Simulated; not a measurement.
# NiTe2 (P-3m1): one cell, many starting occupations (series 2)

Aim: start the open shells of NiTe2 (P-3m1) from different occupation matrices at one fixed cell, and see in which states the SCF ends. Cell and atoms stay fixed.

The COD entry's cell or inner coordinates are ideal or old and differ from later refinements, so a difference from it is no clean test against experiment.

Program: an electronic-structure code. Level of theory: DFT PBE without U, plane waves, PAW. These are calculated values, not measurements.

### 1 The structure to begin with

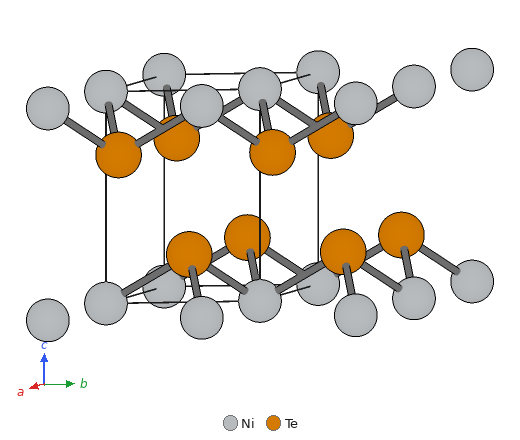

The starting structure, seen slightly off an axis (nickel light grey, tellurium orange). 2×2×1 cells are drawn. Atoms on the faces are drawn again on the opposite ones.

Structure file:

```
CELL_PARAMETERS angstrom
3.86100 0.00000 0.00000
-1.93050 3.34372 0.00000
0.00000 0.00000 5.29700
ATOMIC_POSITIONS crystal
Ni 0.00000 0.00000 0.00000
Te 0.33333 0.66667 0.25000
Te 0.66667 0.33333 0.75000
```

Magnetic order typed: ferromagnetic.

The runs: random orbitals: single harmonics, second filling; random orbitals: fully mixed, first filling; random orbitals: single harmonics, first filling; random orbitals: fully mixed, one electron more; random orbitals: drawn by pairs, second filling.

An earlier series on this cell reached its lowest free state from «random orbitals: single harmonics, first filling», perhaps among other starts (it ended without moments).

### 2 Random orbitals: single harmonics, second filling

Input file input.yaml:

```yaml
crystal:
  lattice:
    - [3.86099755, 0.0, 0.0]
    - [-1.93049878, 3.34372196, 0.0]
    - [0.0, 0.0, 5.29699907]
  atoms:
    - { symbol: Ni, position: [0.0, 0.0, 0.0], spin: 0.3 }
    - { symbol: Te, position: [0.3333333333, 0.6666666667, 0.25] }
    - { symbol: Te, position: [0.6666666667, 0.3333333333, 0.75] }
basis:
  ecutwfc: 420
  ecutrho_ratio: 4
kpoints:
  mp_grid: { grid: [6, 6, 4] }
hamiltonian:
  xc: pbe
  hubbard:
    sites:
      - { site: 0, l: d, u_eff: 0.0, starting_ns: [{ spin: up, occupation_matrix: s0up }, { spin: down, occupation_matrix: s0down }] }
    occupation_matrices:
      s0up:
        matrix:
          - [0.97, 0.0, 0.0, 0.0, 0.0]
          - [0.0, 0.97, 0.0, 0.0, 0.0]
          - [0.0, 0.0, 0.02, 0.0, 0.0]
          - [0.0, 0.0, 0.0, 0.02, 0.0]
          - [0.0, 0.0, 0.0, 0.0, 0.97]
      s0down:
        matrix:
          - [0.97, 0.0, 0.0, 0.0, 0.0]
          - [0.0, 0.97, 0.0, 0.0, 0.0]
          - [0.0, 0.0, 0.02, 0.0, 0.0]
          - [0.0, 0.0, 0.0, 0.97, 0.0]
          - [0.0, 0.0, 0.0, 0.0, 0.02]
    ns_hold: until_converged
scf:
  occupations: { method: gaussian, width: 0.05 }
  lower_state_search: "off"
  max_iter: 150
output:
  forces: true
  stress: true
  eigenvalues: true
  populations: true
  hubbard: { sites: [{ site: 0, l: d }] }
magnetization:
  spin_polarized: true
```

The typed matrices put 0.97 on the chosen orbitals and 0.02 on the others, and are held until the SCF converges, then released.

Command:

```sh
dft run input.yaml --threads 2 --pin off --max-ram 3072MiB --backend cpu --events-out ev --progress --plain --runs-dir out
```

The log of the run, cut to the lines that bear on the results:

```text
Warning: crystal.symmetry: narrowed to the stabiliser of the occupation matrices — unitary ops 12 → 4; lowered by the specified shell (site 0, l: d); largest admitted image defect 2.8e-9, smallest excluded 7.1e-1 — at a splitting's scale: the group the occupation matrices' own texture admits
Warning: RAYON_NUM_THREADS=2 ignored (pool sized by the plan → 2); use --threads N
Ni: projections on atomic orbitals take those of the free atom [Ne] 3s2 3p6 3d8 4s2, of charge +0.00 (hamiltonian.pseudopotentials.projection_atoms); the dataset's partial waves leave at most 1.6e-6 of an orbital's norm unspanned inside its sphere
Te: projections on atomic orbitals take those of the free atom [Kr] 4d10 5s2 5p4, of charge +0.00 (hamiltonian.pseudopotentials.projection_atoms); the dataset's partial waves leave at most 7.8e-6 of an orbital's norm unspanned inside its sphere
[...]
Pseudopotentials: kind: paw
Pseudopotential: Ni, paw, valence charge 18, recommended cutoff 420 eV (normal), Ni.paw
Pseudopotential: Te, paw, valence charge 16, recommended cutoff 420 eV (normal), Te.paw
Functional definition: PBE
[...]
Crystal: 3 atoms, lattice volume = 68.385 Å³
Basis set: ecut = 420 eV, 1325 PW (Γ), exchange–correlation on 54×54×72 points (8 copies of the dense FFT grid, shifted against one another)
Bands: 31, of which v1, the nominal top of the filled ones, is band 25 counted from 1 (24 counted from 0)
Symmetry: 4 space group operations
k-points: 47 of 144
[...]
Starting moments: Σ|m| = 0.3 μB on 1 of 3 sites
[...]
WARN: hamiltonian.hubbard: on 2 of 2 specified blocks the occupation matrix of this SCF's result fails the test of the specified filling. At site 0 ↑ (sites count from 0 in the list of atoms of the cell that this SCF solves) the least filled combination of the orbitals specified full has [...]
E sigma→0 (E₀):  -19800.288464 eV
Entropy (-TS):   -0.004168 eV (-1.389 meV/atom)
Fermi energy:    12.296199 eV
[...]
--- Specified on-site occupations, and those of the state reported ---
  electrons in the specified blocks: 5.9000 specified, 8.8618 found
  site 0 (l=d) ↑: largest change of an orbital's occupation 0.9443; electrons 2.9500 specified, 4.4311 found; spectral distance 1.0618
  site 0 (l=d) ↓: largest change of an orbital's occupation 0.8863; electrons 2.9500 specified, 4.4307 found; spectral distance 1.0616
--- Forces (eV/Å), atoms counted from 1 ---
  atom   1  Ni     0.00000000     0.00000000     0.00000000
  atom   2  Te     0.00000000    -0.00000138    -0.09662284
  atom   3  Te    -0.00000000     0.00000138     0.09662284
[...]
--- Stress (GPa, compression-positive) ---
        1.123214       0.000000       0.000000
        0.000000       1.123204      -0.000007
        0.000000      -0.000007       0.018680
  P = ⅓ Tr σ = 0.7550 GPa (7.550 kbar)
--- Band table (eV; the first three rows and the last of 94) ---
[...]
Occupation matrices written to <dir>
--- Löwdin populations: 3 sites ---
  site symbol       q [e]    m [muB]
     0     Ni     17.5807     0.0003
     1     Te     16.0543     0.0001
     2     Te     16.0543     0.0001
  spilling = 0.006212 (of n_electrons = 50.000000)
--- Occupation matrices: 1 shell (run DFT+U table (all-electron-ortho-atomic); ε = 2.00e-2, provisional) ---
  Ni0 d_3D: site group D3d (-3m)
  Ni0 d_3D up     Tr n = 4.4311  λ = 0.771 0.771 0.961 0.964 0.964  [2× yz 0.33 Eg(1.00) | 3× z2 0.33 Eg(0.67)]
  Ni0 d_3D dn     Tr n = 4.4307  λ = 0.771 0.771 0.961 0.964 0.964  [2× xz 0.33 Eg(1.00) | 3× z2 0.33 Eg(0.67)]
  specified occupation → Ni0 d_3D up: matrix, ‖Δ‖_F = 1.2228, Tr Δ = -1.4811, displaced = 0.9546, d_λ = 1.0618; orbital distance = 1.4142
  specified occupation → Ni0 d_3D dn: matrix, ‖Δ‖_F = 1.2227, Tr Δ = -1.4807, displaced = 0.9723, d_λ = 1.0616; orbital distance = 1.4142
  Tr n, λ and their labels are of the run-group-symmetrised matrices; stabiliser: 24 of 24 elements of G0×{1,Θ} (closed), max defect 3.1e-4 at τ = 4.2e-3
```

It took 74 s on 2 threads of Arm Neoverse N1, shared host; peak memory 0.51 GiB.

End state: no gap, pressure 0.8 GPa, no moment over 0.05 μB in any sphere, largest force component 0.10 eV/Å, 4 symmetry operations imposed. The program reports that the typed filling wasn't kept.

How the shells are filled (orbitals counted by the eigenvalues of the occupation matrices):

| shell | channel | electrons | over 0.8 | 0.2 to 0.8 | under 0.2 |
| --- | --- | --- | --- | --- | --- |
| Ni 3d (atom 1) | up | 4.43 | 3 | 2 | 0 |
| Ni 3d (atom 1) | down | 4.43 | 3 | 2 | 0 |

### 3 Random orbitals: fully mixed, first filling

Changes to input.yaml since step 2:

```diff
@@ -6,3 +6,3 @@
   atoms:
-    - { symbol: Ni, position: [0.0, 0.0, 0.0], spin: 0.3 }
+    - { symbol: Ni, position: [0.0, 0.0, 0.0], spin: 4.0 }
     - { symbol: Te, position: [0.3333333333, 0.6666666667, 0.25] }
@@ -24,4 +24,4 @@
           - [0.0, 0.97, 0.0, 0.0, 0.0]
-          - [0.0, 0.0, 0.02, 0.0, 0.0]
-          - [0.0, 0.0, 0.0, 0.02, 0.0]
+          - [0.0, 0.0, 0.97, 0.0, 0.0]
+          - [0.0, 0.0, 0.0, 0.97, 0.0]
           - [0.0, 0.0, 0.0, 0.0, 0.97]
@@ -29,8 +29,8 @@
         matrix:
-          - [0.97, 0.0, 0.0, 0.0, 0.0]
-          - [0.0, 0.97, 0.0, 0.0, 0.0]
-          - [0.0, 0.0, 0.02, 0.0, 0.0]
-          - [0.0, 0.0, 0.0, 0.97, 0.0]
-          - [0.0, 0.0, 0.0, 0.0, 0.02]
-    ns_hold: until_converged
+          - [0.05077, -0.15045, 0.03248, -0.03761, -0.05642]
+          - [-0.15045, 0.75553, -0.15881, 0.18388, 0.27582]
+          - [0.03248, -0.15881, 0.05429, -0.0397, -0.05955]
+          - [-0.03761, 0.18388, -0.0397, 0.06597, 0.06896]
+          - [-0.05642, 0.27582, -0.05955, 0.06896, 0.12343]
+    ns_hold: { iters: 12 }
 scf:
```

The typed matrices put 0.97 on the chosen orbitals and 0.02 on the others, and are held for 12 cycles.

Command:

```sh
dft run input.yaml --threads 2 --pin off --max-ram 3072MiB --backend cpu --events-out ev --progress --plain --runs-dir out
```

The log of the run, cut to the lines that bear on the results:

```text
Warning: crystal.symmetry: narrowed to the stabiliser of the occupation matrices — unitary ops 12 → 2; lowered by the specified shell (site 0, l: d); largest admitted image defect 4.4e-16, smallest excluded 3.7e-1 — at a splitting's scale: the group the occupation matrices' own texture admits
Warning: RAYON_NUM_THREADS=2 ignored (pool sized by the plan → 2); use --threads N
Ni: projections on atomic orbitals take those of the free atom [Ne] 3s2 3p6 3d8 4s2, of charge +0.00 (hamiltonian.pseudopotentials.projection_atoms); the dataset's partial waves leave at most 1.6e-6 of an orbital's norm unspanned inside its sphere
Te: projections on atomic orbitals take those of the free atom [Kr] 4d10 5s2 5p4, of charge +0.00 (hamiltonian.pseudopotentials.projection_atoms); the dataset's partial waves leave at most 7.8e-6 of an orbital's norm unspanned inside its sphere
[...]
[... 4 set-up lines as earlier in the session ...]
[...]
Crystal: 3 atoms, lattice volume = 68.385 Å³
[...]
WARN: hamiltonian.hubbard: on 1 of 2 specified blocks the occupation matrix of this SCF's result fails the test of the specified filling. At site 0 ↓ (sites count from 0 in the list of atoms of the cell that this SCF solves) the least filled combination of the orbitals specified full has [...]
  atom   3  Te    -0.00000005     0.00000028     0.09661981
[...]
--- Stress (GPa, compression-positive) ---
        1.123219      -0.000000       0.000001
       -0.000000       1.123217      -0.000002
        0.000001      -0.000002       0.018690
  P = ⅓ Tr σ = 0.7550 GPa (7.550 kbar)
--- Band table (eV; the first three rows and the last of 152) ---
[...]
Occupation matrices written to <dir>
--- Löwdin populations: 3 sites ---
  site symbol       q [e]    m [muB]
     0     Ni     17.5807    -0.0008
     1     Te     16.0543    -0.0002
     2     Te     16.0543    -0.0002
  spilling = 0.006212 (of n_electrons = 50.000000)
--- Occupation matrices: 1 shell (run DFT+U table (all-electron-ortho-atomic); ε = 2.00e-2, provisional) ---
  Ni0 d_3D: site group D3d (-3m)
  Ni0 d_3D up     Tr n = 4.4305  λ = 0.770 0.770 0.961 0.964 0.964  [2× xz 0.33 Eg(1.00) | 3× z2 0.33 Eg(0.67)]
  Ni0 d_3D dn     Tr n = 4.4313  λ = 0.771 0.771 0.961 0.964 0.964  [2× yz 0.33 Eg(1.00) | 3× z2 0.33 Eg(0.67)]
  specified occupation → Ni0 d_3D up: matrix, ‖Δ‖_F = 0.2824, Tr Δ = +0.4195, displaced = 0.2098, d_λ = 0.2824; orbital distance = 0.0000
  specified occupation → Ni0 d_3D dn: matrix, ‖Δ‖_F = 1.7909, Tr Δ = -3.3813, displaced = 1.8606, d_λ = 1.7043; orbital distance = 1.1023
  Tr n, λ and their labels are of the run-group-symmetrised matrices; stabiliser: 24 of 24 elements of G0×{1,Θ} (closed), max defect 7.8e-4 at τ = 4.2e-3
```

Wall time 69 s (2 threads of Arm Neoverse N1, shared host); peak memory 0.62 GiB.

End state: no gap, pressure 0.8 GPa, no moment over 0.05 μB in any sphere, largest force component 0.10 eV/Å, 2 symmetry operations imposed. The program reports that the typed filling wasn't kept.

The shells' filling, with natural orbitals sorted by occupation:

| shell | channel | electrons | over 0.8 | 0.2 to 0.8 | under 0.2 |
| --- | --- | --- | --- | --- | --- |
| Ni 3d (atom 1) | up | 4.43 | 3 | 2 | 0 |
| Ni 3d (atom 1) | down | 4.43 | 3 | 2 | 0 |

### 4 Random orbitals: single harmonics, first filling

Changes to input.yaml since step 3:

```diff
@@ -29,7 +29,7 @@
         matrix:
-          - [0.05077, -0.15045, 0.03248, -0.03761, -0.05642]
-          - [-0.15045, 0.75553, -0.15881, 0.18388, 0.27582]
-          - [0.03248, -0.15881, 0.05429, -0.0397, -0.05955]
-          - [-0.03761, 0.18388, -0.0397, 0.06597, 0.06896]
-          - [-0.05642, 0.27582, -0.05955, 0.06896, 0.12343]
+          - [0.02, 0.0, 0.0, 0.0, 0.0]
+          - [0.0, 0.02, 0.0, 0.0, 0.0]
+          - [0.0, 0.0, 0.02, 0.0, 0.0]
+          - [0.0, 0.0, 0.0, 0.97, 0.0]
+          - [0.0, 0.0, 0.0, 0.0, 0.02]
     ns_hold: { iters: 12 }
```

The typed matrices put 0.97 on the chosen orbitals and 0.02 on the others, and are held for 12 cycles.

Command:

```sh
dft run input.yaml --threads 2 --pin off --max-ram 3072MiB --backend cpu --events-out ev --progress --plain --runs-dir out
```

The log of the run, cut to the lines that bear on the results:

```text
Warning: crystal.symmetry: narrowed to the stabiliser of the occupation matrices — unitary ops 12 → 4; lowered by the specified shell (site 0, l: d); largest admitted image defect 2.8e-9, smallest excluded 7.1e-1 — at a splitting's scale: the group the occupation matrices' own texture admits
Warning: RAYON_NUM_THREADS=2 ignored (pool sized by the plan → 2); use --threads N
Ni: projections on atomic orbitals take those of the free atom [Ne] 3s2 3p6 3d8 4s2, of charge +0.00 (hamiltonian.pseudopotentials.projection_atoms); the dataset's partial waves leave at most 1.6e-6 of an orbital's norm unspanned inside its sphere
Te: projections on atomic orbitals take those of the free atom [Kr] 4d10 5s2 5p4, of charge +0.00 (hamiltonian.pseudopotentials.projection_atoms); the dataset's partial waves leave at most 7.8e-6 of an orbital's norm unspanned inside its sphere
[...]
[... 4 set-up lines as earlier in the session ...]
[...]
Crystal: 3 atoms, lattice volume = 68.385 Å³
[...]
WARN: hamiltonian.hubbard: on 1 of 2 specified blocks the occupation matrix of this SCF's result fails the test of the specified filling. At site 0 ↓ (sites count from 0 in the list of atoms of the cell that this SCF solves) the least filled combination of the orbitals specified full has [...]
  atom   3  Te    -0.00000000     0.00000027     0.09662347
[...]
--- Stress (GPa, compression-positive) ---
        1.123178      -0.000000      -0.000000
       -0.000000       1.123179       0.000000
        0.000000       0.000000       0.018694
  P = ⅓ Tr σ = 0.7550 GPa (7.550 kbar)
--- Band table (eV; the first three rows and the last of 94) ---
[...]
Occupation matrices written to <dir>
--- Löwdin populations: 3 sites ---
  site symbol       q [e]    m [muB]
     0     Ni     17.5807     0.0011
     1     Te     16.0543     0.0003
     2     Te     16.0543     0.0003
  spilling = 0.006212 (of n_electrons = 50.000000)
--- Occupation matrices: 1 shell (run DFT+U table (all-electron-ortho-atomic); ε = 2.00e-2, provisional) ---
  Ni0 d_3D: site group D3d (-3m)
  Ni0 d_3D up     Tr n = 4.4314  λ = 0.771 0.771 0.961 0.964 0.964  [2× xz 0.33 Eg(1.00) | 3× z2 0.33 Eg(0.67)]
  Ni0 d_3D dn     Tr n = 4.4303  λ = 0.770 0.770 0.961 0.964 0.964  [2× xz 0.33 Eg(1.00) | 3× z2 0.33 Eg(0.67)]
  specified occupation → Ni0 d_3D up: matrix, ‖Δ‖_F = 0.2818, Tr Δ = +0.4186, displaced = 0.2093, d_λ = 0.2818; orbital distance = 0.0000
  specified occupation → Ni0 d_3D dn: matrix, ‖Δ‖_F = 1.7405, Tr Δ = -3.3803, displaced = 1.7716, d_λ = 1.7039; orbital distance = 0.9460
  Tr n, λ and their labels are of the run-group-symmetrised matrices; stabiliser: 24 of 24 elements of G0×{1,Θ} (closed), max defect 9.8e-4 at τ = 4.2e-3
```

Wall time 40 s (2 threads of Arm Neoverse N1, shared host); peak memory 0.51 GiB.

End state: no gap, pressure 0.8 GPa, no moment over 0.05 μB in any sphere, largest force component 0.10 eV/Å, 4 symmetry operations imposed. The program reports that the typed filling wasn't kept.

How the shells are filled (orbitals counted by the eigenvalues of the occupation matrices):

| shell | channel | electrons | over 0.8 | 0.2 to 0.8 | under 0.2 |
| --- | --- | --- | --- | --- | --- |
| Ni 3d (atom 1) | up | 4.43 | 3 | 2 | 0 |
| Ni 3d (atom 1) | down | 4.43 | 3 | 2 | 0 |

(Part 1 of 2 ends here.)
